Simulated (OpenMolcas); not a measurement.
Run report: Cr³⁺, multiconfigurational calculation

- system: Cr³⁺, among 2 point charges of −0.8 e at 2.11 Å, linear (D∞h), whose field is part of the energies.
- method: state-averaged CASSCF, active space 3 electrons in the shell 3d, basis ANO-RCC-VDZP, DKH2 scalar Hamiltonian, spin-orbit coupling by RASSI with atomic mean-field integrals (OpenMolcas)

**The input**
```
&GATEWAY
Coord
1

Cr 0.0 0.0 0.0
Basis=ANO-RCC-VDZP
Group=XYZ
NoMove
AngMom=0.0 0.0 0.0
AMFI
XField
1 Angstrom 0
0.000000 0.000000 2.110000 -0.800000
&SEWARD
&RASSCF
FileOrb=start.orb
Symmetry=1
Spin=4
nActEl=3 0 0
Inactive=3 6
Ras2=5 0
CIRoot=10 10 1
SDav=10
CIMx=300
Iter=120 100
PrWF=0.3
OrbListing=Nothing
MaxOrb=0
>>> COPY $Project.JobIph JOB001
&RASSCF
FileOrb=start.orb
Symmetry=1
Spin=2
nActEl=3 0 0
Inactive=3 6
Ras2=5 0
CIRoot=40 40 1
SDav=40
CIMx=300
Iter=120 100
PrWF=0.3
OrbListing=Nothing
MaxOrb=0
>>> COPY $Project.JobIph JOB002
&RASSI
NrOfJobIphs=2 10 40
1 2 3 4 5 6 7 8 9 10
1 2 3 4 5 6 7 8 9 10 11 12 13 14 15 16 17 18 19 20 21 22 23 24 25 26 27
28 29 30 31 32 33 34 35 36 37 38 39 40
IphNames
JOB001
JOB002
EJob
SpinOrbit
DIPRint=1.0
SOCoupling=1000.0
Subsets=2
Property=9
'ANGMOM' 1 'ANGMOM' 2 'ANGMOM' 3 'MLTPL  1' 1 'MLTPL  1' 2 'MLTPL  1' 3
'AMFI' 1 'AMFI' 2 'AMFI' 3
SOProperty=3
'ANGMOM' 1 'ANGMOM' 2 'ANGMOM' 3
```

The file start.orb holds starting orbitals from an earlier step. A driver script formed the levels outside the program, from RASSI's spin-orbit matrix and the active-space energies, averaged over the components of each term or state.

Hardware: 1 thread of Arm Neoverse V1, 24 GiB of memory available, shared host.

Launched with:
```bash
OMP_NUM_THREADS=1 MOLCAS_MEM=1689 MOLCAS_PROJECT=a pymolcas a.inp > a.log  # once for each step of the input, in one work folder
```

**Log (extracts)**
```
--- SEWARD ---
Basis set label: CR.ANO-RCC...5S4P2D1F.

      Electronic valence basis set:
      ------------------
      Associated Effective Charge  24.000000 au
      Associated Actual Charge     24.000000 au
      Nuclear Model: Point charge

      Shell  nPrim  nBasis  Cartesian Spherical Contaminant
         s      21       5        X
         p      15       4        X
         d      10       2                 X
         f       6       1                 X
                  Relativistic Douglas-Kroll-Hess integrals:
                    - DKH order of Hamiltonian: 2
                    - DKH order of Properties : 0
                  Atomic mean-field integrals
--- RASSCF ---
Wave function specifications:
      -----------------------------

      Number of closed shell electrons          18
      Number of electrons in active shells       3
      Max number of holes in RAS1 space          0
      Max nr of electrons in RAS3 space          0
      Number of inactive orbitals                9
      Number of active orbitals                  5
      Number of secondary orbitals              20
      Spin quantum number                      1.5
      State symmetry                             1
Orbital specifications:
      -----------------------

      Symmetry species                           1   2
                                                ag  au
      Frozen orbitals                            0   0
      Inactive orbitals                          3   6
      Active orbitals                            5   0
      RAS1 orbitals                              0   0
      RAS2 orbitals                              5   0
      RAS3 orbitals                              0   0
      Secondary orbitals                         7  13
      Deleted orbitals                           0   0
      Number of basis functions                 15  19
      Number of CSFs                            10
      Number of root(s) required                10
      Iter CI   SX   CI       RASSCF       Energy    max ROT     max BLB   max BLB  Level Ln srch  Step   QN
          iter iter root      energy       change     param      element    value   shift minimum  type update
 Nr of preliminary CI iterations:   1
      Total energies have been shifted. Add                -1000.00 au
        1   1    7    0   -48.68603163    0.00E+00  -2.31E-01*   6  12 2 -3.92E-01*  0.00   0.00    SX    NO
        2   1    7    0   -48.91421389   -2.28E-01* -5.95E-02    5  11 2  2.26E-01*  0.24   0.00    SX    NO
        3   1    6    0   -48.93677048   -2.26E-02* -3.26E-02    6  12 2 -5.95E-02*  0.11   0.00    SX    NO
        4   1    6    0   -48.93977358   -3.00E-03*  1.41E-02    5  11 2  3.29E-02*  0.17   0.00    SX    NO
        5   1    6    0   -48.94046729   -6.94E-04*  4.48E-03    6  12 2 -1.44E-02*  0.14   0.69    QN   YES
        6   1    4    0   -48.94064961   -1.82E-04*  1.38E-04    6  12 2 -1.79E-04*  0.15   1.01    QN   YES
        7   1    4    0   -48.94064966   -4.61E-08*  4.31E-05    5  11 2  1.81E-05   0.15   0.97    QN   YES
        8   1    4    0   -48.94064966   -9.69E-10   7.95E-06    5  11 2  5.45E-06   0.15   0.88    QN   YES
      Convergence after  8 iterations
        9   1    4    0   -48.94064966   -4.68E-11   7.95E-06    4  10 2  5.03E-07   0.15   0.88    QN   YES
      Natural orbitals and occupation numbers for root  1
      sym 1:   0.768508   0.231492   0.768508   0.231492   1.000000
      Natural orbitals and occupation numbers for root  2
      sym 1:   0.231492   0.768508   0.768508   1.000000   0.231492
      Natural orbitals and occupation numbers for root  3
      sym 1:   0.881722   0.118278   1.000000   0.118278   0.881722
::    RASSCF root number  1 Total energy:  -1048.96878843
::    RASSCF root number  2 Total energy:  -1048.96878843
::    RASSCF root number  3 Total energy:  -1048.96803147
::    RASSCF root number  4 Total energy:  -1048.96672681
::    RASSCF root number  5 Total energy:  -1048.96672681
::    RASSCF root number  6 Total energy:  -1048.95843264
::    RASSCF root number  7 Total energy:  -1048.95843264
::    RASSCF root number  8 Total energy:  -1048.89040646
::    RASSCF root number  9 Total energy:  -1048.89040646
::    RASSCF root number 10 Total energy:  -1048.86975646
--- RASSCF ---
Wave function specifications:
      -----------------------------

      Number of closed shell electrons          18
      Number of electrons in active shells       3
      Max number of holes in RAS1 space          0
      Max nr of electrons in RAS3 space          0
      Number of inactive orbitals                9
      Number of active orbitals                  5
      Number of secondary orbitals              20
      Spin quantum number                      0.5
      State symmetry                             1
Orbital specifications:
      -----------------------

      Symmetry species                           1   2
                                                ag  au
      Frozen orbitals                            0   0
      Inactive orbitals                          3   6
      Active orbitals                            5   0
      RAS1 orbitals                              0   0
      RAS2 orbitals                              5   0
      RAS3 orbitals                              0   0
      Secondary orbitals                         7  13
      Deleted orbitals                           0   0
      Number of basis functions                 15  19
      Number of CSFs                            40
      Number of root(s) required                40
      Iter CI   SX   CI       RASSCF       Energy    max ROT     max BLB   max BLB  Level Ln srch  Step   QN
          iter iter root      energy       change     param      element    value   shift minimum  type update
 Nr of preliminary CI iterations:   1
      Total energies have been shifted. Add                -1000.00 au
        1   1    5    0   -48.82483840    0.00E+00   1.66E-02    8  15 1 -1.25E-02*  0.14   0.00    SX    NO
        2   1    6    0   -48.82579555   -9.57E-04* -4.09E-03    6  12 2 -1.54E-02*  0.12   0.00    SX    NO
        3   1    6    0   -48.82590156   -1.06E-04* -2.65E-03    4  11 2  5.01E-03*  0.13   0.00    SX    NO
        4   1    6    0   -48.82592349   -2.19E-05*  1.17E-03    6  12 2 -2.82E-03*  0.13   0.00    SX    NO
        5   1    5    0   -48.82592847   -4.98E-06* -3.93E-04    4  11 2  1.30E-03*  0.13   0.67    QN   YES
        6   1    3    0   -48.82592999   -1.53E-06* -3.62E-06    3  10 1 -7.36E-06   0.13   1.00    QN   YES
        7   1    3    0   -48.82592999   -1.20E-10   5.17E-07    3  10 1 -1.89E-06   0.13   1.19    QN   YES
      Convergence after  7 iterations
        8   1    3    0   -48.82592999   -5.46E-12   5.17E-07    6   9 2  2.75E-08   0.13   1.19    QN   YES
      Natural orbitals and occupation numbers for root  1
      sym 1:   0.523945   0.476055   0.476055   0.761973   0.761973
      Natural orbitals and occupation numbers for root  2
      sym 1:   0.523945   0.476055   0.476055   0.761973   0.761973
      Natural orbitals and occupation numbers for root  3
      sym 1:   0.500000   0.500000   0.517981   0.741010   0.741010
::    RASSCF root number  1 Total energy:  -1048.88912277
::    RASSCF root number  2 Total energy:  -1048.88912277
::    RASSCF root number  3 Total energy:  -1048.88652838
::    RASSCF root number  4 Total energy:  -1048.88652838
::    RASSCF root number  5 Total energy:  -1048.88470829
::    RASSCF root number  6 Total energy:  -1048.88470829
::    RASSCF root number  7 Total energy:  -1048.88292437
::    RASSCF root number  8 Total energy:  -1048.88292437
::    RASSCF root number  9 Total energy:  -1048.88190510
::    RASSCF root number 10 Total energy:  -1048.87397109
::    RASSCF root number 11 Total energy:  -1048.87397109
::    RASSCF root number 12 Total energy:  -1048.86331371
::    RASSCF root number 13 Total energy:  -1048.86331371
::    RASSCF root number 14 Total energy:  -1048.86307295
::    RASSCF root number 15 Total energy:  -1048.86307295
::    RASSCF root number 16 Total energy:  -1048.86293098
::    RASSCF root number 17 Total energy:  -1048.85533691
::    RASSCF root number 18 Total energy:  -1048.85533691
::    RASSCF root number 19 Total energy:  -1048.85443946
::    RASSCF root number 20 Total energy:  -1048.85287568
::    RASSCF root number 21 Total energy:  -1048.85287568
::    RASSCF root number 22 Total energy:  -1048.85063735
::    RASSCF root number 23 Total energy:  -1048.85063735
::    RASSCF root number 24 Total energy:  -1048.84994079
::    RASSCF root number 25 Total energy:  -1048.84488082
::    RASSCF root number 26 Total energy:  -1048.84488082
::    RASSCF root number 27 Total energy:  -1048.84278102
::    RASSCF root number 28 Total energy:  -1048.84278102
::    RASSCF root number 29 Total energy:  -1048.78370246
::    RASSCF root number 30 Total energy:  -1048.78370246
--- RASSI ---
SPIN-FREE ENERGIES:
  (Shifted by EMIN (a.u.) =      -1048.9687884306)

 SF State       Relative EMIN(au)   Rel lowest level(eV)    D:o, cm**(-1)      L_eff

     1             0.0000000000        0.0000000000              0.0000         3.0
     2             0.0000000000        0.0000000000              0.0000         3.0
     3             0.0007569574        0.0205978609            166.1330         3.0
     4             0.0020616224        0.0560996021            452.4738         3.0
     5             0.0020616224        0.0560996021            452.4738         3.0
     6             0.0103557891        0.2817953781           2272.8330         3.0
     7             0.0103557891        0.2817953781           2272.8330         3.0
     8             0.0783819683        2.1328820136          17202.8536         1.1
     9             0.0783819683        2.1328820136          17202.8536         1.1
    11             0.0796656591        2.1678130210          17484.5912         4.0
    12             0.0796656591        2.1678130210          17484.5912         4.0
    13             0.0822600512        2.2384100259          18053.9944         4.0
    14             0.0822600512        2.2384100259          18053.9944         4.0
    15             0.0840801405        2.2879371789          18453.4578         4.0
    16             0.0840801405        2.2879371789          18453.4578         4.0
    17             0.0858640619        2.3364801536          18844.9833         4.0
    18             0.0858640619        2.3364801536          18844.9833         4.0
    19             0.0868833262        2.3642157463          19068.6860         4.0
    20             0.0948173371        2.5801111836          20810.0001         5.0
    21             0.0948173371        2.5801111836          20810.0001         5.0
    10             0.0990319697        2.6947971794          21735.0051         1.0
    22             0.1054747171        2.8701132670          23149.0247         1.6
    23             0.1054747171        2.8701132670          23149.0247         1.6
    24             0.1057154777        2.8766646952          23201.8655         5.0
    25             0.1057154777        2.8766646952          23201.8655         5.0
    26             0.1058574460        2.8805278512          23233.0239         1.0
    27             0.1134515227        3.0871732049          24899.7311         4.9
    28             0.1134515227        3.0871732049          24899.7311         4.9
    29             0.1143489681        3.1115939384          25096.6976         2.0
    30             0.1159127554        3.1541467578          25439.9093         4.6
    31             0.1159127554        3.1541467578          25439.9093         4.6
    32             0.1181510844        3.2150547917          25931.1657         4.6
    33             0.1181510844        3.2150547917          25931.1657         4.6
    34             0.1188476393        3.2340090168          26084.0418         4.9
    35             0.1239076061        3.3716977272          27194.5762         2.3
    36             0.1239076061        3.3716977272          27194.5762         2.3
    37             0.1260074121        3.4288363593          27655.4303         2.7
    38             0.1260074121        3.4288363593          27655.4303         2.7
    39             0.1850859720        5.0364458737          40621.6755         3.0
    40             0.1850859720        5.0364458737          40621.6755         3.0
Eigenvalues of complex Hamiltonian:
   -----------------------------------
  (Shifted by EMIN (a.u.) =      -1048.9687884306)

 SO State       Relative EMIN(au)   Rel lowest level(eV)    D:o, cm**(-1)     J-value

     1            -0.0022668557        0.0000000000              0.0000         1.6
     2            -0.0022668557        0.0000000000              0.0000         1.6
     3            -0.0014178014        0.0231039424            186.3459         1.8
     4            -0.0014178014        0.0231039424            186.3459         1.8
     5            -0.0009139256        0.0368151016            296.9338         2.7
     6            -0.0009139256        0.0368151016            296.9338         2.7
     7            -0.0000037172        0.0615831347            496.7015         2.3
     8            -0.0000037172        0.0615831347            496.7015         2.3
     9             0.0010306485        0.0897296590            723.7185         3.2
    10             0.0010306485        0.0897296590            723.7185         3.2
    11             0.0010443270        0.0901018695            726.7206         3.1
    12             0.0010443270        0.0901018695            726.7206         3.1
    13             0.0025298995        0.1305263572           1052.7661         4.4
    14             0.0025298995        0.1305263572           1052.7661         4.4
    15             0.0026901373        0.1348866494           1087.9342         4.0
    16             0.0026901373        0.1348866494           1087.9342         4.0
    17             0.0029402821        0.1416934380           1142.8347         3.4
    18             0.0029402821        0.1416934380           1142.8347         3.4
    19             0.0032517496        0.1501689001           1211.1939         2.4
    20             0.0032517496        0.1501689001           1211.1939         2.4
    21             0.0084103756        0.2905422640           2343.3814         2.0
    22             0.0084103756        0.2905422640           2343.3814         2.0
    23             0.0098231927        0.3289869770           2653.4589         2.4
    24             0.0098231927        0.3289869770           2653.4589         2.4
    25             0.0111225088        0.3643431667           2938.6258         2.3
    26             0.0111225088        0.3643431667           2938.6258         2.3
    27             0.0123332699        0.3972896554           3204.3572         1.7
    28             0.0123332699        0.3972896554           3204.3572         1.7
    29             0.0775145665        2.1709630933          17509.9982         1.2
    30             0.0775145665        2.1709630933          17509.9982         1.2
    31             0.0779766771        2.1835377637          17611.4198         1.7
    32             0.0779766771        2.1835377637          17611.4198         1.7
    33             0.0784666985        2.1968719259          17718.9670         1.7
    34             0.0784666985        2.1968719259          17718.9670         1.7
    35             0.0788397009        2.2070218388          17800.8316         1.5
    36             0.0788397009        2.2070218388          17800.8316         1.5
    37             0.0790193213        2.2119095587          17840.2537         1.2
    38             0.0790193213        2.2119095587          17840.2537         1.2
    39             0.0800253094        2.2392838876          18061.0426         1.7
    40             0.0800253094        2.2392838876          18061.0426         1.7
    41             0.0816539099        2.2836003665          18418.4791         2.7
Weights of the five most important spin-orbit-free states for each spin-orbit state.

 SO State  Total energy (au)           Spin-free states, spin, and weights
 -------------------------------------------------------------------------------------------------------
    1        -0.002267       2 1.5  0.3102    1 1.5  0.3102    3 1.5  0.3080    4 1.5  0.0356    5 1.5  0.0356
    2        -0.002267       2 1.5  0.3102    1 1.5  0.3102    3 1.5  0.3080    5 1.5  0.0356    4 1.5  0.0356
    3        -0.001418       1 1.5  0.3006    2 1.5  0.3006    3 1.5  0.2447    4 1.5  0.0760    5 1.5  0.0760
    4        -0.001418       2 1.5  0.3006    1 1.5  0.3006    3 1.5  0.2447    4 1.5  0.0760    5 1.5  0.0760
    5        -0.000914       1 1.5  0.4075    2 1.5  0.4075    5 1.5  0.0857    4 1.5  0.0857    3 1.5  0.0133
    6        -0.000914       1 1.5  0.4075    2 1.5  0.4075    5 1.5  0.0857    4 1.5  0.0857    3 1.5  0.0133
    7        -0.000004       2 1.5  0.3902    1 1.5  0.3902    5 1.5  0.1082    4 1.5  0.1082    7 1.5  0.0015
    8        -0.000004       2 1.5  0.3902    1 1.5  0.3902    5 1.5  0.1082    4 1.5  0.1082    6 1.5  0.0015
    9         0.001031       5 1.5  0.3108    4 1.5  0.3108    3 1.5  0.2021    2 1.5  0.0880    1 1.5  0.0880
   10         0.001031       4 1.5  0.3108    5 1.5  0.3108    3 1.5  0.2021    1 1.5  0.0880    2 1.5  0.0880
   11         0.001044       3 1.5  0.5824    4 1.5  0.1902    5 1.5  0.1902    1 1.5  0.0148    2 1.5  0.0148
   12         0.001044       3 1.5  0.5824    4 1.5  0.1902    5 1.5  0.1902    2 1.5  0.0148    1 1.5  0.0148
```

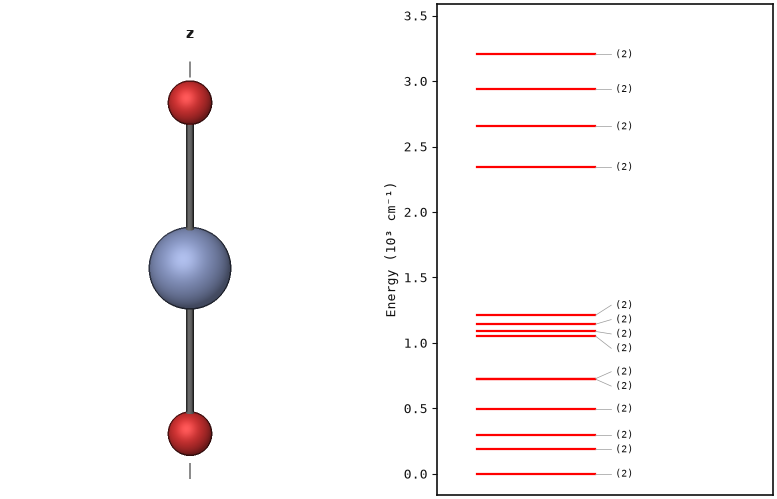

**Figure 1.** Cr³⁺ (3d³) among 2 point charges of −0.8 e at 2.11 Å, arranged as: linear (D∞h), with its levels. Labels give the representation in O, Td, D4 or D3 as the site allows (double group for half-integer spin) where it could be assigned and, in brackets, the degeneracy; spin-free states, where drawn, share the zero of the spin-orbit levels. The ground level is a Kramers doublet, 100 % from states of spin multiplicity 4. Its principal g values are 0.17, 0.17 and 1.45, easy-axis. The next level lies at 186 cm⁻¹.

**Results in brief**

```tsv
quantity	value
outcome	converged
energy of the lowest spin-free term	−1048.96879 hartree
energy of the lowest spin-orbit level	−1048.97106 hartree
largest spread among components of a term	0.0 cm⁻¹
wall time	11 s
peak memory	0.35 GiB
```

**Notes**

Without dynamic correlation the splittings between terms come out too large, often by 20 to 50 %. Caveats: point charges lack covalency, field too small at true ligand charges.
